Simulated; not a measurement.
# C4H4O: single points with varied inputs

Aim: run C4H4O under a spread of inputs, and see what each costs and gives.

The runs use an electronic-structure code, Gaussian basis; the settings change from run to run.

## Step 1: The geometry

An earlier PBE0-D4 in a triple-zeta def2 set relaxation fixed the geometry.

SMILES `CC#CC=O`, 9 atoms, charge 0, spin multiplicity 1.

Atoms are counted from 1 here; the program's logs count them from 0.

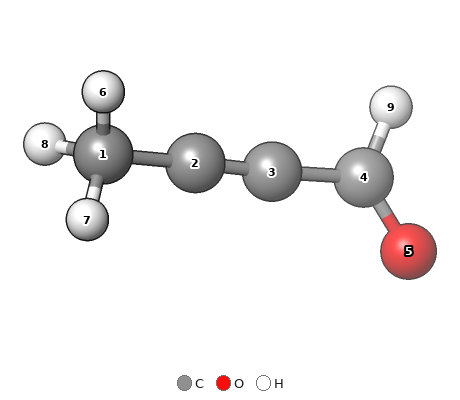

The structure; carbon grey, oxygen red, hydrogen white; atoms are numbered from 1 in the order of the file.

## Step 2: B3LYP5/aug-pcseg-2

Options: charge +1, multiplicity 2, a point charge of 1.00 e beside it.

File in.yaml:

```yaml
crystal:
  periodic: [false, false, false]
  atoms:
    - {symbol: C, position_ang: [-0.794275, -1.511978, -0.616872]}
    - {symbol: C, position_ang: [-0.146294, -0.316164, -0.128398]}
    - {symbol: C, position_ang: [0.410039, 0.676875, 0.268347]}
    - {symbol: C, position_ang: [1.021099, 1.877620, 0.768991]}
    - {symbol: O, position_ang: [2.176090, 2.175415, 0.598872]}
    - {symbol: H, position_ang: [-1.420605, -1.957800, 0.159347]}
    - {symbol: H, position_ang: [-0.059912, -2.252684, -0.940532]}
    - {symbol: H, position_ang: [-1.436154, -1.272382, -1.468650]}
    - {symbol: H, position_ang: [0.338512, 2.534899, 1.341696]}
basis:
  gaussian: {orbitals: aug-pcseg-2, point_charges: [{charge: 1.00, position_ang: [5.857, -0.385, 0.075]}]}
total_charge: 1
magnetization: {spin_polarized: true, initial_magnetization: 1}
hamiltonian: {xc: {name: B3LYP5}}
output: {forces: true}
```

Command:

```console
$ dft run in.yaml --threads 2 --pin off --events-out ev --progress --plain --max-ram 4352MiB
```

The program printed, shortened:

```text
Functional definition: B3LYP5
  name "B3LYP5"
  cite "Stephens, Devlin, Chabalowski & Frisch, J. Phys. Chem. 98, 11623 (1994) doi:10.1021/j100096a001"
  cite "Becke, Phys. Rev. A 38, 3098 (1988) doi:10.1103/PhysRevA.38.3098"
  cite "Lee, Yang & Parr, Phys. Rev. B 37, 785 (1988) doi:10.1103/PhysRevB.37.785"
  cite "Vosko, Wilk & Nusair, Can. J. Phys. 58, 1200 (1980) doi:10.1139/p80-159"
[...]
1247 factors; their error is unknown
[...]
mean field -6244.72038802 eV, -229.4892414363 hartree, gradient 1.6e-6 eV, S^2 0.758198; 6 other end points of the search recorded, 0 dependent functions left out
[...]
reference -6244.72065585 eV, -229.4892512787 hartree; 18, 17 occupied and 304, 305 virtual orbitals, 1247 factors
Total energy: -6244.72065585 eV, -229.4892512787 hartree
Atom 0 at    -0.794275    -1.511978    -0.616872 Å, force     0.136856     0.583534     0.128609 eV/Å
Atom 1 at    -0.146294    -0.316164    -0.128398 Å, force    -0.862712    -2.051536    -1.029488 eV/Å
Atom 2 at     0.410039     0.676875     0.268347 Å, force     1.972619     2.203835     0.719508 eV/Å
Atom 3 at     1.021099     1.877620     0.768991 Å, force    -3.119404    -0.717228     0.602245 eV/Å
Atom 4 at     2.176090     2.175415     0.598872 Å, force     1.179444    -0.356118    -0.607366 eV/Å
Atom 5 at    -1.420605    -1.957800     0.159347 Å, force    -0.065234    -0.037168     0.136735 eV/Å
Atom 6 at    -0.059912    -2.252684    -0.940532 Å, force     0.124990    -0.028886     0.070505 eV/Å
Atom 7 at    -1.436154    -1.272382    -1.468650 Å, force    -0.067975     0.115262    -0.013687 eV/Å
Atom 8 at     0.338512     2.534899     1.341696 Å, force     0.376850     0.351157     0.009334 eV/Å
Dipole moment:    -0.608220    -0.128259     0.056170 e Å
```

Run time: 94 s. Hardware: 2 threads of Arm Neoverse V1, shared host; peak memory 1.3 GiB.

Largest force 3.257 eV/Å, ⟨S²⟩ 0.758.

## Step 3: PBE-QIDH/aug-pcseg-2

This run has the search for lower states set to off.

in.yaml: that of step 2 with these lines changed.

```diff
@@ -13,6 +13,4 @@
 basis:
-  gaussian: {orbitals: aug-pcseg-2, point_charges: [{charge: 1.00, position_ang: [5.857, -0.385, 0.075]}]}
-total_charge: 1
-magnetization: {spin_polarized: true, initial_magnetization: 1}
-hamiltonian: {xc: {name: B3LYP5}}
-output: {forces: true}
+  gaussian: {orbitals: aug-pcseg-2}
+hamiltonian: {xc: {name: PBE-QIDH}}
+scf: {lower_state_search: off}
```

Launched as before.

The program printed, shortened:

```text
Functional definition: PBE-QIDH
  name "PBE-QIDH"
  cite "Brémond, Sancho-García, Pérez-Jiménez & Adamo, J. Chem. Phys. 141, 031101 (2014) doi:10.1063/1.4890314"
  cite "Perdew, Burke & Ernzerhof, Phys. Rev. Lett. 77, 3865 (1996) doi:10.1103/PhysRevLett.77.3865"
[...]
1969 factors; integrals over basis functions are off by at most 8.2e-4 eV
[...]
a density is far from that of the atoms, so the factors are made again for it
1995 factors; integrals over basis functions are off by at most 8.0e-4 eV
[...]
mean field -6242.91382397 eV, -229.4228514318 hartree, gradient 2.5e-6 eV, S^2 0.000000; 1 other end points of the search recorded, 0 dependent functions left out
5 core orbitals not correlated: weight in the atoms' cores, before any rotation towards them, 1.000 or more for the frozen orbitals, at most 0.000 for the correlated occupied ones
reference -6242.91384373 eV, -229.4228521582 hartree; 13, 13 occupied and 304, 304 virtual orbitals, 1995 factors
second order -26.25544601 eV of doubles, -0.00000000 eV of singles
Total energy: -6251.66565907 eV, -229.7444754396 hartree
Checks for a lower state left out: stability, starts, cluster_reference, orbital_swaps, neighbouring_geometries, increment
```

Run time: 25 s. Hardware: 2 threads of Arm Neoverse V1, shared host; peak memory 0.95 GiB.

## Step 4: PBEsol/aug-cc-pVDZ

Options: coordinates scaled by 1.05, D4 dispersion.

File in.yaml:

```yaml
crystal:
  periodic: [false, false, false]
  atoms:
    - {symbol: C, position_ang: [-0.833989, -1.587577, -0.647716]}
    - {symbol: C, position_ang: [-0.153609, -0.331973, -0.134818]}
    - {symbol: C, position_ang: [0.430541, 0.710719, 0.281764]}
    - {symbol: C, position_ang: [1.072154, 1.971501, 0.807440]}
    - {symbol: O, position_ang: [2.284895, 2.284186, 0.628815]}
    - {symbol: H, position_ang: [-1.491635, -2.055690, 0.167314]}
    - {symbol: H, position_ang: [-0.062907, -2.365319, -0.987559]}
    - {symbol: H, position_ang: [-1.507962, -1.336001, -1.542082]}
    - {symbol: H, position_ang: [0.355438, 2.661644, 1.408781]}
basis:
  gaussian: {orbitals: aug-cc-pVDZ}
hamiltonian: {xc: {name: PBEsol}, dispersion: d4}
```

Launched as before.

The program printed:

```text
Functional definition: PBEsol
  name "PBEsol"
  cite "Perdew et al., Phys. Rev. Lett. 100, 136406 (2008) doi:10.1103/PhysRevLett.100.136406"
  cite "Perdew, Burke & Ernzerhof, Phys. Rev. Lett. 77, 3865 (1996) doi:10.1103/PhysRevLett.77.3865"
  parent pbesol
  exchange = pbesol_x
  correlation = pbesol_c
1335 factors; their error is unknown
mean field evaluation 1: about -6216.0603 eV, gradient 6.2e1 eV
mean field evaluation 2: about -6202.7415 eV, gradient 9.7e1 eV
mean field evaluation 4: about -6225.6746 eV, gradient 8.3e0 eV
mean field evaluation 8: about -6225.8375 eV, gradient 1.1e-1 eV
mean field evaluation 16: about -6225.7916 eV, gradient 5.0e-4 eV
mean field -6225.79157929 eV, -228.7936205459 hartree, gradient 5.0e-5 eV, S^2 0.000000; 0 other end points of the search recorded, 0 dependent functions left out
reference -6225.79165580 eV, -228.7936233575 hartree; 18, 18 occupied and 133, 133 virtual orbitals, 1335 factors
Total energy: -6225.83601460 eV, -228.7952535134 hartree
```

It took 2.2 s on 2 threads of Arm Neoverse V1, shared host.

## Step 5: revPBE0/aug-pcseg-2

Options: D3(BJ) dispersion.

File in.yaml:

```yaml
crystal:
  periodic: [false, false, false]
  atoms:
    - {symbol: C, position_ang: [-0.794275, -1.511978, -0.616872]}
    - {symbol: C, position_ang: [-0.146294, -0.316164, -0.128398]}
    - {symbol: C, position_ang: [0.410039, 0.676875, 0.268347]}
    - {symbol: C, position_ang: [1.021099, 1.877620, 0.768991]}
    - {symbol: O, position_ang: [2.176090, 2.175415, 0.598872]}
    - {symbol: H, position_ang: [-1.420605, -1.957800, 0.159347]}
    - {symbol: H, position_ang: [-0.059912, -2.252684, -0.940532]}
    - {symbol: H, position_ang: [-1.436154, -1.272382, -1.468650]}
    - {symbol: H, position_ang: [0.338512, 2.534899, 1.341696]}
basis:
  gaussian: {orbitals: aug-pcseg-2}
hamiltonian: {xc: {name: revPBE0}, dispersion: d3bj}
output: {forces: true}
```

The command is unchanged.

The program printed, shortened:

```text
Functional definition: revPBE0
  name "revPBE0"
  cite "Zhang & Yang, Phys. Rev. Lett. 80, 890 (1998) doi:10.1103/PhysRevLett.80.890"
  cite "Adamo & Barone, J. Chem. Phys. 110, 6158 (1999) doi:10.1063/1.478522"
  cite "Perdew, Burke & Ernzerhof, Phys. Rev. Lett. 77, 3865 (1996) doi:10.1103/PhysRevLett.77.3865"
[...]
1247 factors; their error is unknown
[...]
a density is far from that of the atoms, so the factors are made again for it
1993 factors; integrals over basis functions are off by at most 8.0e-4 eV
mean field -6257.42325600 eV, -229.9560632243 hartree, gradient 1.5e-5 eV, S^2 0.000000; 0 other end points of the search recorded, 0 dependent functions left out
[...]
reference -6257.42331869 eV, -229.9560655279 hartree; 18, 18 occupied and 304, 304 virtual orbitals, 1993 factors
Total energy: -6257.75024045 eV, -229.9680796810 hartree
Atom 0 at    -0.794275    -1.511978    -0.616872 Å, force    -0.061762    -0.117563    -0.048786 eV/Å
Atom 1 at    -0.146294    -0.316164    -0.128398 Å, force     0.026418     0.051474     0.019907 eV/Å
Atom 2 at     0.410039     0.676875     0.268347 Å, force    -0.027525    -0.042884    -0.014589 eV/Å
Atom 3 at     1.021099     1.877620     0.768991 Å, force    -0.177812     0.047769     0.079678 eV/Å
Atom 4 at     2.176090     2.175415     0.598872 Å, force     0.218940     0.064259    -0.028875 eV/Å
Atom 5 at    -1.420605    -1.957800     0.159347 Å, force     0.008517     0.006264    -0.011409 eV/Å
Atom 6 at    -0.059912    -2.252684    -0.940532 Å, force    -0.012599     0.014008     0.006248 eV/Å
Atom 7 at    -1.436154    -1.272382    -1.468650 Å, force     0.010815    -0.003138     0.013702 eV/Å
Atom 8 at     0.338512     2.534899     1.341696 Å, force     0.015008    -0.020189    -0.015877 eV/Å
Dipole moment:    -0.681772    -0.488882    -0.080760 e Å
```

Run time: 24 s. Hardware: 2 threads of Arm Neoverse V1, shared host; peak memory 1.1 GiB.

Largest force 0.230 eV/Å, dipole 4.05 D.

## Step 6: PBEsol/def2-mTZVP

Options: a grid of angular degree 23, finite nuclei, D3(BJ) dispersion, the search for lower states set to full.

in.yaml: that of step 5 with these lines changed.

```diff
@@ -13,4 +13,5 @@
 basis:
-  gaussian: {orbitals: aug-pcseg-2}
-hamiltonian: {xc: {name: revPBE0}, dispersion: d3bj}
+  gaussian: {orbitals: def2-mTZVP, final_grid: {core_spheres: 8, valence_spheres: 7, degree: 23}, nuclear_model: gaussian}
+hamiltonian: {xc: {name: PBEsol}, dispersion: d3bj}
+scf: {lower_state_search: full}
 output: {forces: true}
```

Same command.

The program printed, shortened:

```text
Functional definition: PBEsol
  name "PBEsol"
  cite "Perdew et al., Phys. Rev. Lett. 100, 136406 (2008) doi:10.1103/PhysRevLett.100.136406"
  cite "Perdew, Burke & Ernzerhof, Phys. Rev. Lett. 77, 3865 (1996) doi:10.1103/PhysRevLett.77.3865"
  parent pbesol
[...]
1064 factors; their error is unknown
[...]
mean field -6227.44831557 eV, -228.8545044812 hartree, gradient 1.5e-5 eV, S^2 0.000000; 0 other end points of the search recorded, 0 dependent functions left out
[...]
reference -6227.44834759 eV, -228.8545056577 hartree; 18, 18 occupied and 94, 94 virtual orbitals, 1064 factors
Total energy: -6227.50305490 eV, -228.8565161144 hartree
Atom 0 at    -0.794275    -1.511978    -0.616872 Å, force     0.249159     0.400934     0.174512 eV/Å
Atom 1 at    -0.146294    -0.316164    -0.128398 Å, force    -0.648169    -1.150851    -0.462314 eV/Å
Atom 2 at     0.410039     0.676875     0.268347 Å, force     0.581125     1.101053     0.451637 eV/Å
Atom 3 at     1.021099     1.877620     0.768991 Å, force    -1.013161    -0.603297    -0.044710 eV/Å
Atom 4 at     2.176090     2.175415     0.598872 Å, force     1.361390     0.359216    -0.195927 eV/Å
Atom 5 at    -1.420605    -1.957800     0.159347 Å, force    -0.216323    -0.162913     0.225334 eV/Å
Atom 6 at    -0.059912    -2.252684    -0.940532 Å, force     0.208319    -0.251429    -0.114080 eV/Å
Atom 7 at    -1.436154    -1.272382    -1.468650 Å, force    -0.216702     0.045950    -0.271699 eV/Å
Atom 8 at     0.338512     2.534899     1.341696 Å, force    -0.305638     0.261338     0.237248 eV/Å
Dipole moment:    -0.674602    -0.510664    -0.096211 e Å
```

It took 1.1 s on 2 threads of Arm Neoverse V1, shared host.

Largest force 1.422 eV/Å, dipole 4.09 D.

## Step 7: B2PLYP/pcseg-2

Set apart from the defaults: a grid of angular degree 47.

in.yaml: that of step 6 with these lines changed.

```diff
@@ -13,5 +13,4 @@
 basis:
-  gaussian: {orbitals: def2-mTZVP, final_grid: {core_spheres: 8, valence_spheres: 7, degree: 23}, nuclear_model: gaussian}
-hamiltonian: {xc: {name: PBEsol}, dispersion: d3bj}
-scf: {lower_state_search: full}
+  gaussian: {orbitals: pcseg-2, final_grid: {core_spheres: 20, valence_spheres: 16, degree: 47}}
+hamiltonian: {xc: {name: B2PLYP}}
 output: {forces: true}
```

Same command.

The program printed, shortened:

```text
Functional definition: B2PLYP
  name "B2PLYP"
  cite "Grimme, J. Chem. Phys. 124, 034108 (2006) doi:10.1063/1.2148954"
  cite "Becke, Phys. Rev. A 38, 3098 (1988) doi:10.1103/PhysRevA.38.3098"
  cite "Lee, Yang & Parr, Phys. Rev. B 37, 785 (1988) doi:10.1103/PhysRevB.37.785"
[...]
1223 factors; integrals over basis functions are off by at most 9.8e-4 eV
[...]
mean field -6247.61586938 eV, -229.5956484137 hartree, gradient 3.4e-6 eV, S^2 0.000000; 0 other end points of the search recorded, 0 dependent functions left out
5 core orbitals not correlated: weight in the atoms' cores, before any rotation towards them, 1.000 or more for the frozen orbitals, at most 0.000 for the correlated occupied ones
reference -6247.61604158 eV, -229.5956547418 hartree; 13, 13 occupied and 188, 188 virtual orbitals, 1223 factors
second order -28.12194625 eV of doubles, -0.00000000 eV of singles
[...]
Total energy: -6255.20896707 eV, -229.8746896069 hartree
Atom 0 at    -0.794275    -1.511978    -0.616872 Å, force    -0.178022    -0.291918    -0.133275 eV/Å
Atom 1 at    -0.146294    -0.316164    -0.128398 Å, force    -0.049948    -0.102540    -0.036402 eV/Å
Atom 2 at     0.410039     0.676875     0.268347 Å, force     0.106336     0.196339     0.080441 eV/Å
Atom 3 at     1.021099     1.877620     0.768991 Å, force    -0.656272     0.031636     0.211269 eV/Å
Atom 4 at     2.176090     2.175415     0.598872 Å, force     0.608649     0.167155    -0.084855 eV/Å
Atom 5 at    -1.420605    -1.957800     0.159347 Å, force     0.081094     0.042795    -0.103747 eV/Å
Atom 6 at    -0.059912    -2.252684    -0.940532 Å, force    -0.101695     0.090827     0.044039 eV/Å
Atom 7 at    -1.436154    -1.272382    -1.468650 Å, force     0.080324    -0.046667     0.104498 eV/Å
Atom 8 at     0.338512     2.534899     1.341696 Å, force     0.109533    -0.087627    -0.081967 eV/Å
Dipole moment:    -0.675899    -0.467418    -0.069896 e Å
```

Wall time 22 s (2 threads of Arm Neoverse V1, shared host); peak memory 0.64 GiB.

Largest force 0.690 eV/Å, dipole 3.96 D.

## Step 8: wPBEh/aug-cc-pVDZ

This run has charge +1, multiplicity 2, a grid of angular degree 23.

in.yaml: that of step 7 with these lines changed.

```diff
@@ -13,4 +13,5 @@
 basis:
-  gaussian: {orbitals: pcseg-2, final_grid: {core_spheres: 20, valence_spheres: 16, degree: 47}}
-hamiltonian: {xc: {name: B2PLYP}}
-output: {forces: true}
+  gaussian: {orbitals: aug-cc-pVDZ, final_grid: {core_spheres: 8, valence_spheres: 7, degree: 23}}
+total_charge: 1
+magnetization: {spin_polarized: true, initial_magnetization: 1}
+hamiltonian: {xc: {name: wPBEh}}
```

The command is unchanged.

The program printed, shortened:

```text
Functional definition: wPBEh
  name "wPBEh"
  cite "Heyd, Scuseria & Ernzerhof, J. Chem. Phys. 118, 8207 (2003) doi:10.1063/1.1564060"
  cite "Krukau, Vydrov, Izmaylov & Scuseria, J. Chem. Phys. 125, 224106 (2006) doi:10.1063/1.2404663"
  cite "Heyd & Scuseria, J. Chem. Phys. 120, 7274 (2004) doi:10.1063/1.1668634"
  cite "Ernzerhof & Perdew, J. Chem. Phys. 109, 3313 (1998) doi:10.1063/1.476928"
  cite "Perdew, Burke & Ernzerhof, Phys. Rev. Lett. 77, 3865 (1996) doi:10.1103/PhysRevLett.77.3865"
  parent pbe
[...]
1346 factors; their error is unknown
231 factors; integrals over basis functions are off by at most 5.6e-7 eV
[...]
mean field -6241.89064935 eV, -229.3852504583 hartree, gradient 2.0e-5 eV, S^2 0.759679; 6 other end points of the search recorded, 0 dependent functions left out
reference -6241.89071779 eV, -229.3852529732 hartree; 18, 17 occupied and 133, 134 virtual orbitals, 1346 factors
Total energy: -6241.89071779 eV, -229.3852529732 hartree
```

It took 14 s on 2 threads of Arm Neoverse V1, shared host; peak memory 0.58 GiB.

⟨S²⟩ 0.760.

## Step 9: B3LYP/def2-SVPD

Options: atoms shaken by 0.08 Å.

File in.yaml:

```yaml
crystal:
  periodic: [false, false, false]
  atoms:
    - {symbol: C, position_ang: [-0.866735, -1.509894, -0.673042]}
    - {symbol: C, position_ang: [-0.232696, -0.243238, -0.144558]}
    - {symbol: C, position_ang: [0.417363, 0.657611, 0.346818]}
    - {symbol: C, position_ang: [0.957177, 1.763434, 0.662989]}
    - {symbol: O, position_ang: [2.200042, 2.239917, 0.661282]}
    - {symbol: H, position_ang: [-1.376073, -1.901251, 0.129701]}
    - {symbol: H, position_ang: [-0.011876, -2.214168, -1.021801]}
    - {symbol: H, position_ang: [-1.403391, -1.364826, -1.441021]}
    - {symbol: H, position_ang: [0.366772, 2.527863, 1.450548]}
basis:
  gaussian: {orbitals: def2-SVPD}
hamiltonian: {xc: {name: B3LYP}}
output: {forces: true}
```

The command is unchanged.

The program printed, shortened:

```text
Functional definition: B3LYP
  name "B3LYP"
  cite "Stephens, Devlin, Chabalowski & Frisch, J. Phys. Chem. 98, 11623 (1994) doi:10.1021/j100096a001"
  cite "Becke, Phys. Rev. A 38, 3098 (1988) doi:10.1103/PhysRevA.38.3098"
  cite "Lee, Yang & Parr, Phys. Rev. B 37, 785 (1988) doi:10.1103/PhysRevB.37.785"
  cite "Vosko, Wilk & Nusair, Can. J. Phys. 58, 1200 (1980) doi:10.1139/p80-159"
[...]
1117 factors; their error is unknown
[...]
mean field -6251.47690864 eV, -229.7375389893 hartree, gradient 4.3e-5 eV, S^2 0.000000; 0 other end points of the search recorded, 0 dependent functions left out
[...]
reference -6251.47718233 eV, -229.7375490470 hartree; 18, 18 occupied and 117, 117 virtual orbitals, 1117 factors
Total energy: -6251.47718233 eV, -229.7375490470 hartree
Atom 0 at    -0.866735    -1.509894    -0.673042 Å, force     7.958676     0.355801     4.228839 eV/Å
Atom 1 at    -0.232696    -0.243238    -0.144558 Å, force    -0.806607    -2.209516    -0.900731 eV/Å
Atom 2 at     0.417363     0.657611     0.346818 Å, force    -2.851427    -5.935172    -2.928571 eV/Å
Atom 3 at     0.957177     1.763434     0.662989 Å, force     7.438157    11.530222     6.408597 eV/Å
Atom 4 at     2.200042     2.239917     0.661282 Å, force    -4.498586    -2.751049    -1.227902 eV/Å
Atom 5 at    -1.376073    -1.901251     0.129701 Å, force    -1.580241    -1.472802     1.920293 eV/Å
Atom 6 at    -0.011876    -2.214168    -1.021801 Å, force    -1.204849     0.874434     0.749458 eV/Å
Atom 7 at    -1.403391    -1.364826    -1.441021 Å, force    -4.699323     1.433456    -6.102488 eV/Å
Atom 8 at     0.366772     2.527863     1.450548 Å, force     0.244199    -1.825376    -2.147495 eV/Å
Dipole moment:    -0.843588    -0.759896    -0.212225 e Å
```

Run time: 3.1 s. Hardware: 2 threads of Arm Neoverse V1, shared host.

Largest force 15.144 eV/Å, dipole 5.55 D.

## Step 10: r2SCAN/cc-pVTZ

Set apart from the defaults: the search for lower states set to off.

File in.yaml:

```yaml
crystal:
  periodic: [false, false, false]
  atoms:
    - {symbol: C, position_ang: [-0.794275, -1.511978, -0.616872]}
    - {symbol: C, position_ang: [-0.146294, -0.316164, -0.128398]}
    - {symbol: C, position_ang: [0.410039, 0.676875, 0.268347]}
    - {symbol: C, position_ang: [1.021099, 1.877620, 0.768991]}
    - {symbol: O, position_ang: [2.176090, 2.175415, 0.598872]}
    - {symbol: H, position_ang: [-1.420605, -1.957800, 0.159347]}
    - {symbol: H, position_ang: [-0.059912, -2.252684, -0.940532]}
    - {symbol: H, position_ang: [-1.436154, -1.272382, -1.468650]}
    - {symbol: H, position_ang: [0.338512, 2.534899, 1.341696]}
basis:
  gaussian: {orbitals: cc-pVTZ}
hamiltonian: {xc: {name: r2SCAN}}
scf: {lower_state_search: off}
```

Same command.

The program printed, shortened:

```text
Functional definition: r2SCAN
  name "r2SCAN"
  cite "Furness, Kaplan, Ning, Perdew & Sun, J. Phys. Chem. Lett. 11, 8208 (2020) doi:10.1021/acs.jpclett.0c02405"
  cite "Furness, Kaplan, Ning, Perdew & Sun, J. Phys. Chem. Lett. 11, 9248 (2020) doi:10.1021/acs.jpclett.0c03077"
  parent r2scan
[...]
1063 factors; their error is unknown
[...]
mean field -6256.63677959 eV, -229.9271607492 hartree, gradient 8.5e-6 eV, S^2 0.000000; 0 other end points of the search recorded, 0 dependent functions left out
reference -6256.63678960 eV, -229.9271611171 hartree; 18, 18 occupied and 188, 188 virtual orbitals, 1063 factors
Total energy: -6256.63678960 eV, -229.9271611171 hartree
Checks for a lower state left out: stability, starts, cluster_reference, orbital_swaps, neighbouring_geometries, increment
```

Wall time 2.7 s (2 threads of Arm Neoverse V1, shared host).

## Step 11: The runs in one table

```tsv
level	charge	multiplicity	geometry	functions	energy (eV)	time
B3LYP5/aug-pcseg-2	1	2	relaxed, point charge	322	-6244.721	94 s
PBE-QIDH/aug-pcseg-2	0	1	relaxed	322	-6251.666	25 s
PBEsol/aug-cc-pVDZ	0	1	scaled	151	-6225.836	2.2 s
revPBE0/aug-pcseg-2	0	1	relaxed	322	-6257.750	24 s
PBEsol/def2-mTZVP	0	1	relaxed	112	-6227.503	1.1 s
B2PLYP/pcseg-2	0	1	relaxed	206	-6255.209	22 s
wPBEh/aug-cc-pVDZ	1	2	relaxed	151	-6241.891	14 s
B3LYP/def2-SVPD	0	1	shaken	135	-6251.477	3.1 s
r2SCAN/cc-pVTZ	0	1	relaxed	206	-6256.637	2.7 s
```

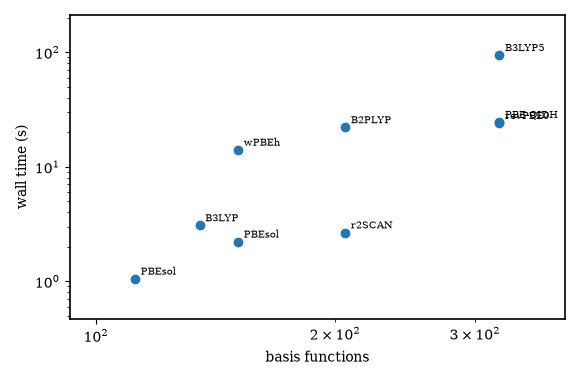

Wall time against the number of basis functions (shared host).

## Step 12: Results

| quantity | value |
| --- | --- |
| runs | 9 |
| quickest | PBEsol/def2-mTZVP, 1.1 s |
| slowest | B3LYP5/aug-pcseg-2, 94 s |
| spread of total energies, same state and geometry | 30.2 eV |
| dipole, same state and geometry | 3.96 to 4.09 D |

Run time spans a factor of 90, from PBEsol/def2-mTZVP to B3LYP5/aug-pcseg-2. The jobs differ in tasks and options as well as level. Total energies at one charge and spin differ by 30 eV between levels, so only differences within one level mean anything. At the PBE0-D4/def2-TZVP geometry and in the same state, runs without warnings or point charges leave forces up to 1.42 eV/Å (PBEsol/def2-mTZVP), against 15.1 eV/Å where the atoms were moved. At that geometry and state the dipole changes by 3 % between the lowest and highest value.
